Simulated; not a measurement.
**Mg3N2 (charge +1): molecular dynamics**

The run: molecular dynamics of Mg3N2, charge +1, multiplicity 2. Method and program: UKS r2SCAN-rvv10/def2-SVP.

The geometry comes from this level: PBE-D4/def2-SVP. Figures and captions count atoms from 1; the log counts them from 0 in places.

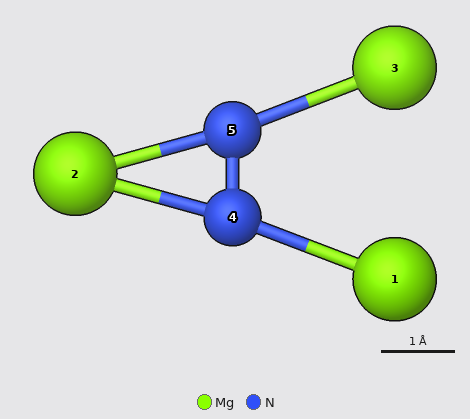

*The structure as given in the input (ball-and-stick view, seen at a tilt; atoms are numbered from 1 in the order of the input). Sticks mark near contacts.*

Key numbers:

| quantity | value |
| --- | --- |
| outcome | finished |
| mean temperature over the second half | 697 K |
| trajectory | 15 steps, 7.5 fs |
| ensemble | nvt_nose_hoover |
| temperature in the input | 1000 K |
| time step | 0.5 fs |
| potential energy (last step) | −19292.1427 eV |
| ⟨S²⟩ (last step) | 1.069 |
| SCF solution under orbital rotations (last step) | stable |
| largest force (length of the vector) (last step) | 2.894 eV/Å |
| hardware | 4 threads of Arm Neoverse V2, 23 GiB of memory available, shared host |
| wall time | 1.7 min (CPU time 6.7 min) |
| peak memory | 0.35 GiB |

Remarks:

⟨S²⟩ is 1.07 against 0.75 for a pure state: the solution is spin-contaminated. So short a trajectory is not equilibrated. The temperature stays far from the 1000 K of the thermostat over the second half: the run isn't equilibrated.

Input file:
```yaml
crystal:
  periodic: [false, false, false]
  atoms:
    - {symbol: Mg, position_ang: [1.383641, -1.838723, 0.167420]}
    - {symbol: Mg, position_ang: [-2.555433, 0.610128, -0.200738]}
    - {symbol: Mg, position_ang: [2.068445, 1.017029, 0.103419]}
    - {symbol: N, position_ang: [-0.589313, -0.482391, -0.021636]}
    - {symbol: N, position_ang: [-0.307340, 0.693966, -0.048465]}
basis:
  gaussian: {orbitals: def2-SVP}
total_charge: 1
magnetization: {spin_polarized: true, initial_magnetization: 1}
hamiltonian: {xc: {name: r2SCAN}, dispersion: rvv10}
md: {timestep: 0.5 fs, n_steps: 15, ensemble: nvt_nose_hoover, temperature: 1000, initial_velocities: maxwell_boltzmann, seed: 315}
scf: {omitted_lower_state_checks: [starts]}
```

Launch command:
```bash
dft run in.yaml --threads 4 --pin off --events-out ev --progress --plain --max-ram 3916MiB
```

Log:
```
Functional definition: r2SCAN+rVV10
  name "r2SCAN+rVV10"
  cite "Furness, Kaplan, Ning, Perdew & Sun, J. Phys. Chem. Lett. 11, 8208 (2020) doi:10.1021/acs.jpclett.0c02405"
  cite "Furness, Kaplan, Ning, Perdew & Sun, J. Phys. Chem. Lett. 11, 9248 (2020) doi:10.1021/acs.jpclett.0c03077"
  cite "Vydrov & Van Voorhis, J. Chem. Phys. 133, 244103 (2010) doi:10.1063/1.3521275"
  cite "Sabatini, Gorni & de Gironcoli, Phys. Rev. B 87, 041108(R) (2013) doi:10.1103/PhysRevB.87.041108"
  cite "Ning et al., Phys. Rev. B 106, 075422 (2022) doi:10.1103/PhysRevB.106.075422"
  parent "r2scan"
  parameter k0 = 0.174
  parameter k1 = 0.065
  parameter a1 = 4.9479
  exchange = r2scan_x(k0 = k0, k1 = k1, a1 = a1)
  correlation = r2scan_c + rvv10(11.95, 0.0093)
these checks for a lower state are left out or cut short: starts
881 factors; their error is unknown
mean field evaluation 1: about -19219.1147 eV, gradient 1.0e2 eV
mean field evaluation 2: about -18528.8583 eV, gradient 1.1e2 eV
mean field evaluation 4: about -19173.3546 eV, gradient 1.3e2 eV
mean field evaluation 8: about -19285.6345 eV, gradient 1.4e0 eV
mean field evaluation 16: about -19292.2680 eV, gradient 2.6e-2 eV
mean field -19292.20242050 eV, -708.9753622290 hartree, gradient 1.8e-5 eV, S^2 0.990347; 0 other end points of the search recorded, 0 dependent functions left out
the calculation of the forces begins
reference -19292.20245004 eV, -708.9753633144 hartree; 25, 24 occupied and 57, 58 virtual orbitals, 881 factors
md step     0: t =     0.00 fs  T =  1000.0 K  F+E_penalty+E_count = -19292.20242050 eV  E_kin = 0.387780 eV  conserved = -19291.81464051 eV  (108 SCF iters)
these checks for a lower state are left out or cut short: starts, cluster_reference, orbital_swaps, neighbouring_geometries, increment
881 factors; their error is unknown
mean field evaluation 32: about -19292.2043 eV, gradient 1.0e-5 eV
mean field -19292.20430518 eV, -708.9754314895 hartree, gradient 1.0e-5 eV, S^2 1.005262; 0 other end points of the search recorded, 0 dependent functions left out
[... from here on the field's lines of each further geometry are left out, up to the last ...]
md step     1: t =     0.50 fs  T =  1004.7 K  F+E_penalty+E_count = -19292.20430518 eV  E_kin = 0.389605 eV  conserved = -19291.81470032 eV  (58 SCF iters)
md step     2: t =     1.00 fs  T =   990.1 K  F+E_penalty+E_count = -19292.19863766 eV  E_kin = 0.383924 eV  conserved = -19291.81471363 eV  (56 SCF iters)
md step     3: t =     1.50 fs  T =   956.1 K  F+E_penalty+E_count = -19292.18541733 eV  E_kin = 0.370750 eV  conserved = -19291.81466790 eV  (54 SCF iters)
md step     4: t =     2.00 fs  T =   905.2 K  F+E_penalty+E_count = -19292.16557358 eV  E_kin = 0.351017 eV  conserved = -19291.81455790 eV  (54 SCF iters)
md step     5: t =     2.50 fs  T =   842.3 K  F+E_penalty+E_count = -19292.14102740 eV  E_kin = 0.326641 eV  conserved = -19291.81438975 eV  (54 SCF iters)
md step     6: t =     3.00 fs  T =   774.7 K  F+E_penalty+E_count = -19292.11457269 eV  E_kin = 0.300397 eV  conserved = -19291.81418392 eV  (51 SCF iters)
md step     7: t =     3.50 fs  T =   710.7 K  F+E_penalty+E_count = -19292.08955064 eV  E_kin = 0.275595 eV  conserved = -19291.81397213 eV  (52 SCF iters)
md step     8: t =     4.00 fs  T =   659.1 K  F+E_penalty+E_count = -19292.06935075 eV  E_kin = 0.255585 eV  conserved = -19291.81379288 eV  (52 SCF iters)
md step     9: t =     4.50 fs  T =   627.1 K  F+E_penalty+E_count = -19292.05681669 eV  E_kin = 0.243176 eV  conserved = -19291.81368233 eV  (50 SCF iters)
md step    10: t =     5.00 fs  T =   619.1 K  F+E_penalty+E_count = -19292.05369321 eV  E_kin = 0.240089 eV  conserved = -19291.81366432 eV  (44 SCF iters)
md step    11: t =     5.50 fs  T =   635.9 K  F+E_penalty+E_count = -19292.06026379 eV  E_kin = 0.246604 eV  conserved = -19291.81374332 eV  (42 SCF iters)
md step    12: t =     6.00 fs  T =   674.3 K  F+E_penalty+E_count = -19292.07528576 eV  E_kin = 0.261496 eV  conserved = -19291.81390215 eV  (48 SCF iters)
md step    13: t =     6.50 fs  T =   728.0 K  F+E_penalty+E_count = -19292.09624633 eV  E_kin = 0.282285 eV  conserved = -19291.81410855 eV  (48 SCF iters)
md step    14: t =     7.00 fs  T =   788.4 K  F+E_penalty+E_count = -19292.11985844 eV  E_kin = 0.305725 eV  conserved = -19291.81432338 eV  (49 SCF iters)
the calculation of the forces begins
reference -19292.14269121 eV, -708.9731672180 hartree; 25, 24 occupied and 57, 58 virtual orbitals, 881 factors
these checks for a lower state are left out or cut short: starts
881 factors; their error is unknown
mean field -19292.14266182 eV, -708.9731661381 hartree, gradient 2.7e-5 eV, S^2 1.069204; 0 other end points of the search recorded, 0 dependent functions left out
the calculation of the forces begins
reference -19292.14269121 eV, -708.9731672180 hartree; 25, 24 occupied and 57, 58 virtual orbitals, 881 factors
md step    15: t =     7.50 fs  T =   846.8 K  F+E_penalty+E_count = -19292.14266182 eV  E_kin = 0.328389 eV  conserved = -19291.81451100 eV  (25 SCF iters)
```

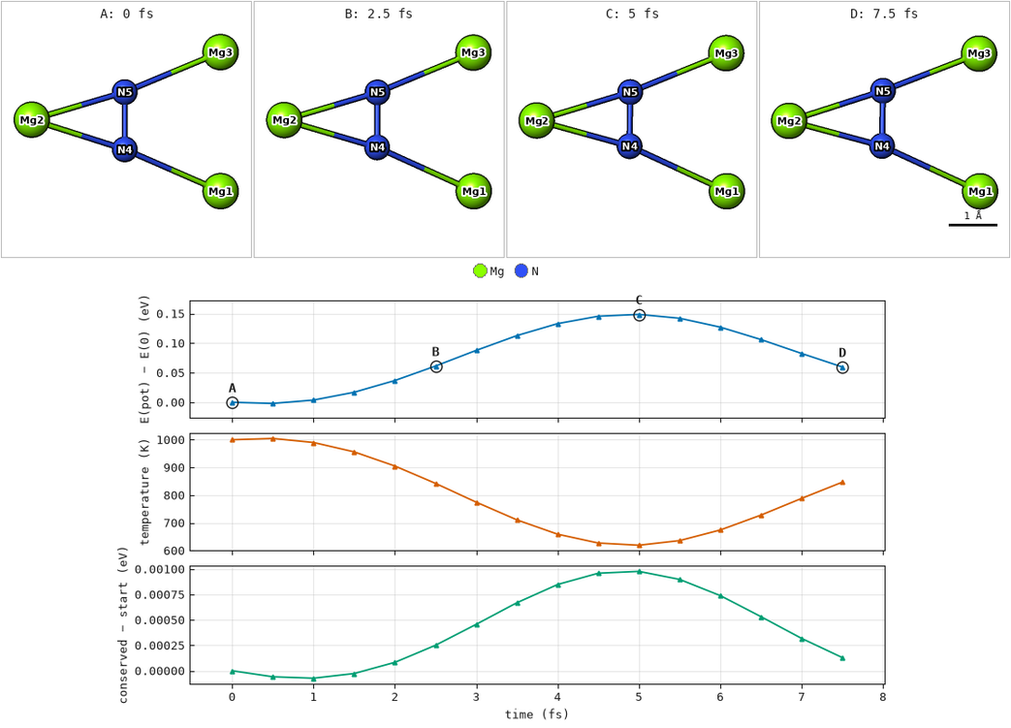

*Frames of the molecular dynamics (ball-and-stick, seen at a tilt) above the curves, on which the letters mark them.*

The trajectory kept here has 16 frames over 7.5 fs. The temperature starts at 1000 K, ranges from 619 to 1005 K and averages 697 K over the second half. The potential energy ends 0.060 eV above its first value. The conserved quantity stays within 0.001 eV. After an unweighted best fit of the last frame on the first, the root-mean-square displacement is 0.06 Å.

```
Total energy: -19292.14269121 eV, -708.9731672180 hartree
Atom 0 at     1.417694    -1.850202     0.155806 Å, force    -0.100436     0.008700     0.017437 eV/Å
Atom 1 at    -2.567280     0.587761    -0.226826 Å, force    -0.105083     0.084728     0.014498 eV/Å
Atom 2 at     2.073069     0.983826     0.094109 Å, force     0.012569     0.066958     0.003837 eV/Å
Atom 3 at    -0.622795    -0.399216     0.025005 Å, force    -0.505694    -2.848414     0.064973 eV/Å
Atom 4 at    -0.320415     0.727136    -0.013531 Å, force     0.698644     2.688028    -0.100745 eV/Å
Dipole moment:    -0.036439    -0.030176    -0.022291 e Å
Checks for a lower state left out: starts
```

Trajectory as extended XYZ (Å, eV, eV/Å), 16 frames, from step=0 to step=15:
```
5
Properties=species:S:1:pos:R:3:forces:R:3 step=0 time_fs=0.0 energy=-19292.20242 temperature=1000.0
Mg    1.3836   -1.8387    0.1674   -0.0662   0.1311  -0.0094
Mg   -2.5554    0.6101   -0.2007    0.2113  -0.0518   0.0167
Mg    2.0684    1.0170    0.1034   -0.1198  -0.0882  -0.0051
N    -0.5893   -0.4824   -0.0216    0.1164   0.5473  -0.0143
N    -0.3073    0.6940   -0.0485   -0.1417  -0.5385   0.0120
5
Properties=species:S:1:pos:R:3:forces:R:3 step=1 time_fs=0.5 energy=-19292.20430 temperature=1004.7
Mg    1.3859   -1.8395    0.1666   -0.0541   0.1052  -0.0057
Mg   -2.5562    0.6086   -0.2025    0.1674  -0.0372   0.0156
Mg    2.0687    1.0148    0.1028   -0.0878  -0.0681  -0.0032
N    -0.5907   -0.4733   -0.0186   -0.0433  -0.1605  -0.0012
N    -0.3090    0.6927   -0.0460    0.0178   0.1606  -0.0054
5
Properties=species:S:1:pos:R:3:forces:R:3 step=2 time_fs=1.0 energy=-19292.19864 temperature=990.1
Mg    1.3882   -1.8403    0.1659   -0.0418   0.0793  -0.0022
Mg   -2.5570    0.6071   -0.2042    0.1232  -0.0225   0.0142
Mg    2.0690    1.0126    0.1022   -0.0560  -0.0481  -0.0014
N    -0.5921   -0.4643   -0.0156   -0.2183  -0.9208   0.0143
N    -0.3107    0.6915   -0.0436    0.1929   0.9122  -0.0249
5
Properties=species:S:1:pos:R:3:forces:R:3 step=3 time_fs=1.5 energy=-19292.18542 temperature=956.1
Mg    1.3905   -1.8410    0.1651   -0.0302   0.0540   0.0011
Mg   -2.5578    0.6056   -0.2060    0.0797  -0.0082   0.0126
Mg    2.0693    1.0104    0.1016   -0.0251  -0.0286   0.0003
N    -0.5936   -0.4554   -0.0126   -0.4036  -1.7135   0.0321
N    -0.3124    0.6904   -0.0412    0.3792   1.6963  -0.0461
5
Properties=species:S:1:pos:R:3:forces:R:3 step=4 time_fs=2.0 energy=-19292.16557 temperature=905.2
Mg    1.3928   -1.8418    0.1643   -0.0197   0.0302   0.0043
Mg   -2.5585    0.6041   -0.2077    0.0378   0.0058   0.0109
Mg    2.0696    1.0081    0.1009    0.0038  -0.0099   0.0018
N    -0.5951   -0.4468   -0.0095   -0.5921  -2.5105   0.0515
N    -0.3140    0.6896   -0.0388    0.5702   2.4844  -0.0684
5
Properties=species:S:1:pos:R:3:forces:R:3 step=5 time_fs=2.5 energy=-19292.14103 temperature=842.3
Mg    1.3950   -1.8425    0.1635   -0.0111   0.0086   0.0071
Mg   -2.5593    0.6026   -0.2095   -0.0014   0.0190   0.0092
Mg    2.0699    1.0059    0.1003    0.0298   0.0077   0.0031
N    -0.5967   -0.4387   -0.0065   -0.7748  -3.2757   0.0715
N    -0.3155    0.6893   -0.0363    0.7574   3.2406  -0.0909
5
Properties=species:S:1:pos:R:3:forces:R:3 step=6 time_fs=3.0 energy=-19292.11457 temperature=774.7
Mg    1.3973   -1.8433    0.1627   -0.0049  -0.0101   0.0096
Mg   -2.5601    0.6011   -0.2112   -0.0369   0.0312   0.0076
Mg    2.0702    1.0037    0.0997    0.0522   0.0236   0.0042
N    -0.5985   -0.4311   -0.0034   -0.9410  -3.9692   0.0909
N    -0.3169    0.6895   -0.0340    0.9307   3.9245  -0.1124
5
Properties=species:S:1:pos:R:3:forces:R:3 step=7 time_fs=3.5 energy=-19292.08955 temperature=710.7
Mg    1.3996   -1.8440    0.1620   -0.0017  -0.0252   0.0118
Mg   -2.5608    0.5996   -0.2129   -0.0679   0.0424   0.0064
Mg    2.0705    1.0014    0.0991    0.0701   0.0376   0.0051
N    -0.6004   -0.4242   -0.0003   -1.0797  -4.5493   0.1085
N    -0.3181    0.6904   -0.0316    1.0793   4.4945  -0.1317
5
Properties=species:S:1:pos:R:3:forces:R:3 step=8 time_fs=4.0 energy=-19292.06935 temperature=659.1
Mg    1.4018   -1.8448    0.1612   -0.0018  -0.0362   0.0136
Mg   -2.5616    0.5981   -0.2147   -0.0935   0.0523   0.0054
Mg    2.0708    0.9992    0.0984    0.0828   0.0494   0.0056
N    -0.6025   -0.4181    0.0027   -1.1802  -4.9771   0.1228
N    -0.3191    0.6920   -0.0292    1.1928   4.9117  -0.1474
5
Properties=species:S:1:pos:R:3:forces:R:3 step=9 time_fs=4.5 energy=-19292.05682 temperature=627.1
Mg    1.4041   -1.8456    0.1604   -0.0056  -0.0427   0.0150
Mg   -2.5624    0.5966   -0.2164   -0.1131   0.0608   0.0050
Mg    2.0711    0.9970    0.0978    0.0897   0.0588   0.0059
N    -0.6048   -0.4128    0.0059   -1.2335  -5.2219   0.1324
N    -0.3199    0.6945   -0.0269    1.2624   5.1451  -0.1583
5
Properties=species:S:1:pos:R:3:forces:R:3 step=10 time_fs=5.0 energy=-19292.05369 temperature=619.1
Mg    1.4064   -1.8463    0.1596   -0.0131  -0.0446   0.0160
Mg   -2.5631    0.5951   -0.2181   -0.1263   0.0679   0.0050
Mg    2.0714    0.9948    0.0972    0.0907   0.0657   0.0060
N    -0.6073   -0.4085    0.0090   -1.2336  -5.2650   0.1363
N    -0.3205    0.6979   -0.0246    1.2823   5.1761  -0.1634
5
Properties=species:S:1:pos:R:3:forces:R:3 step=11 time_fs=5.5 energy=-19292.06026 temperature=635.9
Mg    1.4087   -1.8471    0.1589   -0.0243  -0.0418   0.0167
Mg   -2.5639    0.5936   -0.2199   -0.1332   0.0736   0.0057
Mg    2.0717    0.9926    0.0966    0.0857   0.0701   0.0059
N    -0.6101   -0.4050    0.0122   -1.1787  -5.1034   0.1339
N    -0.3209    0.7022   -0.0223    1.2505   5.0016  -0.1623
5
Properties=species:S:1:pos:R:3:forces:R:3 step=12 time_fs=6.0 energy=-19292.07529 temperature=674.3
Mg    1.4109   -1.8479    0.1581   -0.0390  -0.0346   0.0172
Mg   -2.5648    0.5921   -0.2216   -0.1339   0.0779   0.0070
Mg    2.0720    0.9904    0.0960    0.0748   0.0722   0.0056
N    -0.6130   -0.4024    0.0153   -1.0709  -4.7500   0.1250
N    -0.3210    0.7073   -0.0201    1.1691   4.6345  -0.1548
5
Properties=species:S:1:pos:R:3:forces:R:3 step=13 time_fs=6.5 energy=-19292.09625 temperature=728.0
Mg    1.4132   -1.8486    0.1573   -0.0569  -0.0234   0.0174
Mg   -2.5656    0.5907   -0.2234   -0.1289   0.0811   0.0090
Mg    2.0724    0.9882    0.0953    0.0585   0.0721   0.0051
N    -0.6161   -0.4007    0.0185   -0.9166  -4.2312   0.1100
N    -0.3210    0.7133   -0.0179    1.0439   4.1014  -0.1414
5
Properties=species:S:1:pos:R:3:forces:R:3 step=14 time_fs=7.0 energy=-19292.11986 temperature=788.4
Mg    1.4154   -1.8494    0.1566   -0.0776  -0.0087   0.0175
Mg   -2.5664    0.5892   -0.2251   -0.1191   0.0833   0.0115
Mg    2.0727    0.9860    0.0947    0.0375   0.0703   0.0045
N    -0.6194   -0.3996    0.0218   -0.7246  -3.5837   0.0896
N    -0.3208    0.7199   -0.0157    0.8837   3.4388  -0.1230
5
Properties=species:S:1:pos:R:3:forces:R:3 step=15 time_fs=7.5 energy=-19292.14266 temperature=846.8
Mg    1.4177   -1.8502    0.1558   -0.1004   0.0087   0.0174
Mg   -2.5673    0.5878   -0.2268   -0.1051   0.0847   0.0145
Mg    2.0731    0.9838    0.0941    0.0126   0.0670   0.0038
N    -0.6228   -0.3992    0.0250   -0.5057  -2.8484   0.0650
N    -0.3204    0.7271   -0.0135    0.6986   2.6880  -0.1007
```
